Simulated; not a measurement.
# Lattice vibrations of TiOs along high-symmetry lines

TiOs, cubic, space group Pm3̄m (No. 221), with a = 3.062 Å. Frequencies computed with PBEsol by density-functional perturbation theory on 4 × 4 × 4 wavevectors, at the computed lattice constants. The density of states beside it is slightly smoothed.

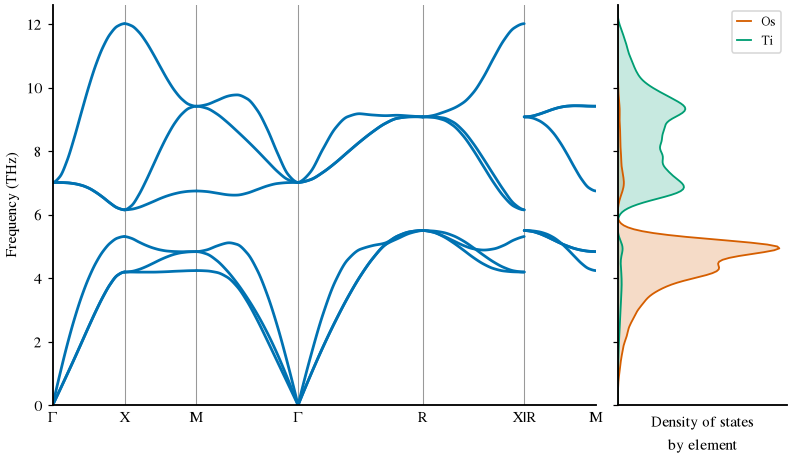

## Read from the plot

1. What do the slopes of the acoustic branches at Γ tell?
2. What is the widest gap in the spectrum on these lines?
3. Which of the acoustic branches coincide along a line from Γ?
4. How many atoms does the primitive cell hold, judging by the number of branches?

## Answers

1. The slopes of the acoustic branches next to Γ give speeds of sound towards X of 2.9 km/s for the two transverse waves and 5.9 km/s for the longitudinal one.
2. It runs from 5.50 to 6.15 THz, with three branches below it.
3. Along Γ–X, for example, the two lowest branches coincide: they are the transverse acoustic pair, which reaches 4.19 THz at X.
4. Two: there are 6 branches, three for each atom.

Under the gap Os carries about 95 % of the kinetic energy, over it Ti carries about 95 %.

Measured cost: 8.3 min on 4 threads of Arm Neoverse V2, shared host (DFPT phonons, PBEsol, TiOs, 2 atoms, k-mesh 16×16×16, cutoff 420 eV, q-mesh 4×4×4).
